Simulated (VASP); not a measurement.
# GaCo: formation energy of a vacancy on the Ga site, part 3 of 5

How easily does a vacancy on the Ga site form in GaCo? The host is relaxed first, then a supercell is run with and without the defect. The start is a cell from a database of measured crystal structures.

VASP 6.6.1, plane waves and PAW; the level of theory is named at each step.

So far. Step 2 (Relaxing the host crystal): The run ended after 3 ionic steps, 0.041 eV below its first step, once forces and stress met EDIFFG = -0.02. Step 3 (Relax the host again, on a new basis): The run ended after 3 ionic steps, 0.000 eV above its first step, once forces and stress met EDIFFG = -0.02.

**4. The supercell without the defect**

This step: SCAN, spin-polarised from a ferromagnetic start; plane waves and PAW (Ga, Co) (VASP 6.6.1).

System of this step: GaCo. Symmetry: Pm-3m, No. 221, cubic system. Conventional cell: a = 2.830 Å, b = 2.830 Å, c = 2.830 Å, α = 90.00°, β = 90.00°, γ = 90.00°. Nearest to Ga lie 8 Co at 2.45 Å. Co has 8 Ga at 2.45 Å nearest. Farther neighbours are not listed.

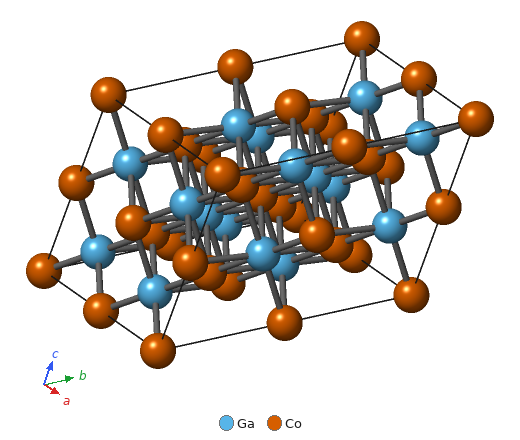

The cell of this step (gallium blue, cobalt orange). Some periodic images of atoms are drawn too.

The same cell, mesh and cutoff without the defect give the energy to subtract and, in a gapped host, the band edges to count from, so that most errors cancel.

Input file INCAR:

```
SYSTEM = GaCo
PREC = Normal
ENCUT = 300
EDIFF = 1E-05
NELM = 120
ISMEAR = 1
SIGMA = 0.2
LREAL = Auto
ALGO = Normal
METAGGA = SCAN
LASPH = .TRUE.
NBANDS = 139
ISPIN = 2
MAGMOM = 0 0 0 0 0 0 0 0 0 0 0 0 0 0 0 0 2 2 2 2 2 2 2 2 2 2 2 2 2 2 2 2
LMAXMIX = 4
LORBIT = 11
LWAVE = .FALSE.
LCHARG = .FALSE.
KPAR = 4
```

Input file POSCAR:

```
GaCo
1.0
    0.0000000000      5.6605887030      5.6605887030
    5.6605887030      0.0000000000      5.6605887030
    5.6605887030      5.6605887030      0.0000000000
Ga Co
16 16
Direct
    0.1250000000      0.1250000000      0.1250000000
    0.6250000000      0.1250000000      0.1250000000
    0.1250000000      0.6250000000      0.1250000000
    0.1250000000      0.1250000000      0.6250000000
    0.3750000000      0.3750000000      0.3750000000
    0.6250000000      0.6250000000      0.1250000000
    0.6250000000      0.1250000000      0.6250000000
    0.8750000000      0.3750000000      0.3750000000
    0.1250000000      0.6250000000      0.6250000000
    0.3750000000      0.8750000000      0.3750000000
    0.3750000000      0.3750000000      0.8750000000
    0.6250000000      0.6250000000      0.6250000000
    0.8750000000      0.8750000000      0.3750000000
    0.8750000000      0.3750000000      0.8750000000
    0.3750000000      0.8750000000      0.8750000000
    0.8750000000      0.8750000000      0.8750000000
    0.0000000000      0.0000000000      0.0000000000
    0.5000000000      0.0000000000      0.0000000000
    0.0000000000      0.5000000000      0.0000000000
    0.0000000000      0.0000000000      0.5000000000
    0.2500000000      0.2500000000      0.2500000000
    0.5000000000      0.5000000000      0.0000000000
    0.5000000000      0.0000000000      0.5000000000
    0.7500000000      0.2500000000      0.2500000000
    0.0000000000      0.5000000000      0.5000000000
    0.2500000000      0.7500000000      0.2500000000
    0.2500000000      0.2500000000      0.7500000000
    0.5000000000      0.5000000000      0.5000000000
    0.7500000000      0.7500000000      0.2500000000
    0.7500000000      0.2500000000      0.7500000000
    0.2500000000      0.7500000000      0.7500000000
    0.7500000000      0.7500000000      0.7500000000
```

Input file KPOINTS:

```
Automatic mesh
0
Gamma
4 4 4
0 0 0
```

PAW data sets: Ga and Co (PBE family, release 64).

Command:

```sh
> mpirun -np 4 vasp_std
```

The log of the run:

```text
[banner, memory and clock lines left out]
running    4 mpi-ranks, on    1 nodes
 distrk:  each k-point on    1 cores,    4 groups
 distr:  one band on    1 cores,    1 groups

 POSCAR found type information on POSCAR GaCo
 POSCAR found :  2 types and      32 ions
 [... a notice as in an earlier step ...]

 LDA part: xc-table for (None), standard interpolation
 POSCAR, INCAR and KPOINTS ok, starting setup
 FFT: planning ... GRIDC
 FFT: planning ... GRID_SOFT
 FFT: planning ... GRID
 WAVECAR not read
 entering main loop
       N       E                     dE             d eps       ncg     rms          rms(c)
DAV:   1     0.820596709340E+03    0.82060E+03   -0.55376E+04  4448   0.105E+03
DAV:   2    -0.445622622994E+03   -0.12662E+04   -0.11884E+04  4448   0.298E+02
DAV:   3    -0.568186426995E+03   -0.12256E+03   -0.10962E+03  4720   0.111E+02
DAV:   4    -0.573155162997E+03   -0.49687E+01   -0.48184E+01  5194   0.225E+01
DAV:   5    -0.573283828806E+03   -0.12867E+00   -0.12834E+00  6045   0.294E+00    0.491E+01
DAV:   6    -0.580719203416E+03   -0.74354E+01   -0.38742E+02  5315   0.123E+02    0.569E+01
DAV:   7    -0.544941919051E+03    0.35777E+02   -0.11594E+02  5338   0.690E+01    0.153E+01
DAV:   8    -0.544806795066E+03    0.13512E+00   -0.10045E+01  4977   0.106E+01    0.793E+00
DAV:   9    -0.545114301841E+03   -0.30751E+00   -0.10397E+00  5409   0.470E+00    0.402E+00
DAV:  10    -0.545113846728E+03    0.45511E-03   -0.23136E-01  5510   0.213E+00    0.152E+00
DAV:  11    -0.545145386054E+03   -0.31539E-01   -0.83197E-02  5147   0.992E-01    0.583E-01
DAV:  12    -0.545153563242E+03   -0.81772E-02   -0.12255E-02  5555   0.543E-01    0.297E-01
DAV:  13    -0.545153041053E+03    0.52219E-03   -0.18925E-03  6218   0.240E-01    0.125E-01
DAV:  14    -0.545152990861E+03    0.50192E-04   -0.38443E-04  6247   0.100E-01    0.678E-02
DAV:  15    -0.545151880196E+03    0.11107E-02   -0.14558E-04  4759   0.632E-02    0.228E-02
DAV:  16    -0.545152435245E+03   -0.55505E-03   -0.27702E-05  3533   0.310E-02    0.974E-03
DAV:  17    -0.545152243056E+03    0.19219E-03   -0.77926E-06  2521   0.112E-02    0.640E-03
DAV:  18    -0.545152420204E+03   -0.17715E-03   -0.99767E-07  2477   0.429E-03    0.233E-03
DAV:  19    -0.545152407706E+03    0.12498E-04   -0.33014E-07  2470   0.241E-03    0.115E-03
DAV:  20    -0.545152393921E+03    0.13785E-04   -0.10884E-07  2477   0.120E-03    0.513E-04
DAV:  21    -0.545152390310E+03    0.36109E-05   -0.50103E-08  2482   0.759E-04
   1 F= -.54515239E+03 E0= -.54516700E+03  d E =0.438327E-01  mag=     6.1963
```

Elapsed: 3.8 min, on 4 MPI ranks of AMD EPYC 9R45, shared host; peak memory 1.6 GiB; 15 min of CPU time.

OUTCAR, selected parts (step 4):

```text
  LATTYP: Found a face centered cubic cell.
 ALAT       =    11.3211774060

The static configuration has the point symmetry O_h .

 Found      8 irreducible k-points:

   k-points           NKPTS =      8   k-points in BZ     NKDIM =      8   number of bands    NBANDS=    139

   dimension x,y,z NGX =    36 NGY =   36 NGZ =   36
   dimension x,y,z NGXF=    72 NGYF=   72 NGZF=   72

   ENCUT  =  300.0 eV  22.05 Ry    4.70 a.u.  11.31 11.31 11.31*2*pi/ulx,y,z

   NELECT =     192.0000    total number of electrons

 E-fermi :   7.6859

 spin component 1
 k-point     1 :       0.0000    0.0000    0.0000
  band No.  band energies     occupation
    ...
     97       7.0668      1.00005
     98       7.0671      1.00005
     99       7.4776      1.02891
    100       7.4778      1.02885
    101       7.4779      1.02880
    102       9.4881     -0.00000
    103      10.4701     -0.00000
    104      10.4702     -0.00000
    105      10.4702     -0.00000
    106      10.9387     -0.00000
    ...

 k-point     2 :       0.2500    0.0000    0.0000
  band No.  band energies     occupation
    ...
     97       7.2086      1.00189
     98       7.2088      1.00190
     99       7.5229      0.99386
    100       7.5231      0.99353
    101       7.5234      0.99323
    102       9.0699     -0.00000
    103       9.0709     -0.00000
    104       9.0710     -0.00000
    105       9.2898     -0.00000
    106       9.2903     -0.00000
    ...

 k-point     3 :       0.5000    0.0000    0.0000
  band No.  band energies     occupation
    ...
     92       6.6492      1.00000
     93       6.6503      1.00000
     94       6.6503      1.00000
     95       7.5575      0.93792
     96       7.5575      0.93792
     97       7.8942     -0.02891
     98       7.8942     -0.02891
     99       7.8952     -0.02929
    100       7.8952     -0.02929
    101       7.8954     -0.02936
    ...

 k-point     4 :       0.2500    0.2500    0.0000
  band No.  band energies     occupation
    ...
     97       7.2135      1.00210
     98       7.2136      1.00210
     99       7.4664      1.03252
    100       7.4665      1.03249
    101       7.6560      0.62518
    102       8.8727     -0.00000
    103       8.8734     -0.00000
    104       8.8740     -0.00000
    105       8.8740     -0.00000
    106       9.6976     -0.00000
    ...

  Total        3.0861914      3.0861914      3.0861914      0.0000000      0.0000000      0.0000000
  in kB       13.6307149     13.6307149     13.6307149      0.0000000      0.0000000      0.0000000
  external PRESSURE =      13.6307149 kB  Pullay stress =       0.0000000 kB

  energy-cutoff  :      300.00
  volume of cell :      362.76
      direct lattice vectors                 reciprocal lattice vectors
     0.000000000  5.660588703  5.660588703    -0.088330035  0.088330035  0.088330035
     5.660588703  0.000000000  5.660588703     0.088330035 -0.088330035  0.088330035
     5.660588703  5.660588703  0.000000000     0.088330035  0.088330035 -0.088330035

 POSITION                                       TOTAL-FORCE (eV/Angst)
 -----------------------------------------------------------------------------------
      1.41515      1.41515      1.41515        -0.000000      0.000000      0.000000
      1.41515      4.24544      4.24544         0.000000     -0.000000     -0.000000
      4.24544      1.41515      4.24544        -0.000000      0.000000     -0.000000
      4.24544      4.24544      1.41515        -0.000000     -0.000000      0.000000
      4.24544      4.24544      4.24544        -0.000000     -0.000000     -0.000000
      4.24544      4.24544      7.07574        -0.000000      0.000000     -0.000000
      4.24544      7.07574      4.24544        -0.000000     -0.000000      0.000000
      4.24544      7.07574      7.07574        -0.000000      0.000000      0.000000
      7.07574      4.24544      4.24544        -0.000000      0.000000     -0.000000
      7.07574      4.24544      7.07574         0.000000      0.000000      0.000000
      7.07574      7.07574      4.24544         0.000000      0.000000      0.000000
      7.07574      7.07574      7.07574        -0.000000     -0.000000      0.000000
      7.07574      7.07574      9.90603        -0.000000     -0.000000     -0.000000
      7.07574      9.90603      7.07574        -0.000000      0.000000     -0.000000
      9.90603      7.07574      7.07574        -0.000000     -0.000000     -0.000000
      9.90603      9.90603      9.90603        -0.000000      0.000000      0.000000
      0.00000      0.00000      0.00000         0.000000     -0.000000     -0.000000
      0.00000      2.83029      2.83029        -0.000000      0.000000      0.000000
      2.83029      0.00000      2.83029        -0.000000     -0.000000      0.000000
      2.83029      2.83029      0.00000        -0.000000     -0.000000     -0.000000
      2.83029      2.83029      2.83029        -0.000000      0.000000      0.000000
      2.83029      2.83029      5.66059        -0.000000      0.000000      0.000000
      2.83029      5.66059      2.83029         0.000000      0.000000      0.000000
      2.83029      5.66059      5.66059         0.000000     -0.000000      0.000000
      5.66059      2.83029      2.83029        -0.000000      0.000000     -0.000000
      5.66059      2.83029      5.66059         0.000000      0.000000     -0.000000
      5.66059      5.66059      2.83029         0.000000      0.000000      0.000000
      5.66059      5.66059      5.66059         0.000000      0.000000     -0.000000
      5.66059      5.66059      8.49088        -0.000000     -0.000000      0.000000
      5.66059      8.49088      5.66059         0.000000      0.000000     -0.000000
      8.49088      5.66059      5.66059         0.000000      0.000000      0.000000
      8.49088      8.49088      8.49088        -0.000000     -0.000000     -0.000000
 -----------------------------------------------------------------------------------
    total drift:                               -0.000000     -0.000000      0.000000

  FREE ENERGIE OF THE ION-ELECTRON SYSTEM (eV)
  ---------------------------------------------------
  free  energy   TOTEN  =      -545.1523903101 eV

  energy  without entropy=     -545.1962230418  energy(sigma->0) =     -545.16700122

 total charge
# of ion       s       p       d       tot
------------------------------------------
    1        1.074   1.481   0.272   2.827
    2        1.074   1.481   0.272   2.827
    3        1.074   1.481   0.272   2.827
    4        1.074   1.481   0.272   2.827
    5        1.074   1.481   0.272   2.827
    6        1.074   1.481   0.272   2.827
    7        1.074   1.481   0.272   2.827
    8        1.074   1.481   0.272   2.827
    9        1.074   1.481   0.272   2.827
   10        1.074   1.481   0.272   2.827
   11        1.074   1.481   0.272   2.827
   12        1.074   1.481   0.272   2.827
   13        1.074   1.481   0.272   2.827
   14        1.074   1.481   0.272   2.827
   15        1.074   1.481   0.272   2.827
   16        1.074   1.481   0.272   2.827
   17        0.420   0.510   7.498   8.428
   18        0.420   0.510   7.498   8.428
   19        0.420   0.510   7.498   8.428
   20        0.420   0.510   7.498   8.428
   21        0.420   0.510   7.498   8.428
   22        0.420   0.510   7.498   8.428
   23        0.420   0.510   7.498   8.428
   24        0.420   0.510   7.498   8.428
   25        0.420   0.510   7.498   8.428
   26        0.420   0.510   7.498   8.428
   27        0.420   0.510   7.498   8.428
   28        0.420   0.510   7.498   8.428
   29        0.420   0.510   7.498   8.428
   30        0.420   0.510   7.498   8.428
   31        0.420   0.510   7.498   8.428
   32        0.420   0.510   7.498   8.428
--------------------------------------------------
tot         23.906  31.856 124.323 180.085

 magnetization (x)
# of ion       s       p       d       tot
------------------------------------------
    1       -0.007  -0.035  -0.022  -0.064
    2       -0.007  -0.035  -0.022  -0.064
    3       -0.007  -0.035  -0.022  -0.064
    4       -0.007  -0.035  -0.022  -0.064
    5       -0.007  -0.035  -0.022  -0.064
    6       -0.007  -0.035  -0.022  -0.064
    7       -0.007  -0.035  -0.022  -0.064
    8       -0.007  -0.035  -0.022  -0.064
    9       -0.007  -0.035  -0.022  -0.064
   10       -0.007  -0.035  -0.022  -0.064
   11       -0.007  -0.035  -0.022  -0.064
   12       -0.007  -0.035  -0.022  -0.064
   13       -0.007  -0.035  -0.022  -0.064
   14       -0.007  -0.035  -0.022  -0.064
   15       -0.007  -0.035  -0.022  -0.064
   16       -0.007  -0.035  -0.022  -0.064
   17       -0.003  -0.020   0.491   0.468
   18       -0.003  -0.020   0.491   0.468
   19       -0.003  -0.020   0.491   0.468
   20       -0.003  -0.020   0.491   0.468
   21       -0.003  -0.020   0.491   0.468
   22       -0.003  -0.020   0.491   0.468
   23       -0.003  -0.020   0.491   0.468
   24       -0.003  -0.020   0.491   0.468
   25       -0.003  -0.020   0.491   0.468
   26       -0.003  -0.020   0.491   0.468
   27       -0.003  -0.020   0.491   0.468
   28       -0.003  -0.020   0.491   0.468
   29       -0.003  -0.020   0.491   0.468
   30       -0.003  -0.020   0.491   0.468
   31       -0.003  -0.020   0.491   0.468
   32       -0.003  -0.020   0.491   0.468
--------------------------------------------------
tot         -0.159  -0.879   7.507   6.469

[... 1 part as in an earlier step ...]

[... 11 further parts left out ...]
```

The magnetic state follows from one typed start and may not be the lowest.

Numbers from this step:

```yaml
electronic_steps: 21
electrons: 192
free_energy_toten: -545.1524 eV
energy_at_zero_smearing: -545.1670 eV
fermi_energy: 7.686 eV
moment_of_the_cell_from_the_last_line_of_the_log: 6.2 μB
```

Spin moment in the PAW sphere by element, in μB:

| element | atoms | mean | spread (r.m.s.) | least | largest |
| --- | --- | --- | --- | --- | --- |
| Ga | 16 | -0.064 | 0.000 | -0.064 | -0.064 |
| Co | 16 | 0.468 | 0.000 | 0.468 | 0.468 |

The atoms farthest from the mean of their element:

| atom | x, y, z (Å) | spin moment in the PAW sphere (μB) |
| --- | --- | --- |
| Ga1 | 1.42, 1.42, 1.42 | -0.064 |
| Ga2 | 1.42, 4.25, 4.25 | -0.064 |
| Ga3 | 4.25, 1.42, 4.25 | -0.064 |
| Ga4 | 4.25, 4.25, 1.42 | -0.064 |
| Ga5 | 4.25, 4.25, 4.25 | -0.064 |
| Ga6 | 4.25, 4.25, 7.08 | -0.064 |
| Ga7 | 4.25, 7.08, 4.25 | -0.064 |
| Ga8 | 4.25, 7.08, 7.08 | -0.064 |

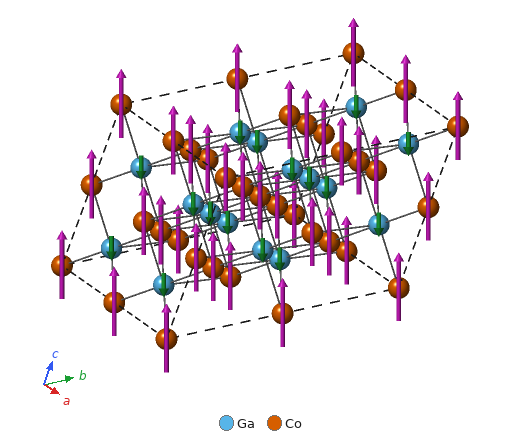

Spin moment in the PAW sphere as arrows, the longest 0.468 μB. Up and down stand for the sign. Arrows give size and sign along the axis of quantisation, drawn up and down the page. Each arrow also spans its atom, so small moments look longer than they are. The two directions have two colours. Some periodic images of atoms are drawn too.

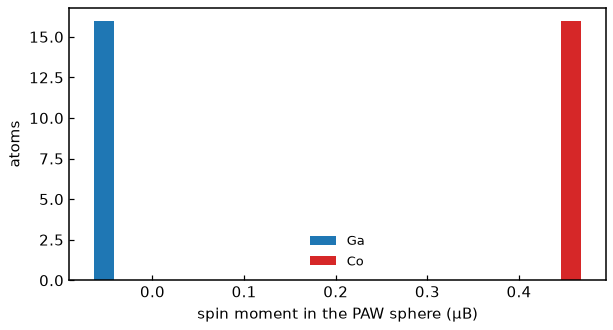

Spin moment in the PAW sphere as a stacked histogram.

At this cutoff and mesh the cell shows a pressure of 1.4 GPa, where the relaxation had removed it: an error of the smaller basis, which host and defect cells share.

The host is treated as a metal, as its relaxation found a gap under 0.3 eV or none, and only the neutral defect is run.

(Continued in part 4 of 5.)

[Lines on the potential files, build, host, timing and source positions are cut from VASP's logs without a mark.]

[Logs are printed without paths, hosts, clocks, repeated set-up lines and the standing remarks that a program may print on its own settings, such as how far it seeks lower states.]

[Hosts, paths, dates, database ids (printed as entryN), source tags and the programs' standing remarks are cut or masked in the printed files.]

[Runs that stopped without an error message from VASP are left out.]

[In band tables of VASP the shares of atoms and orbitals are scaled to a sum of 1 inside the atoms' spheres.]
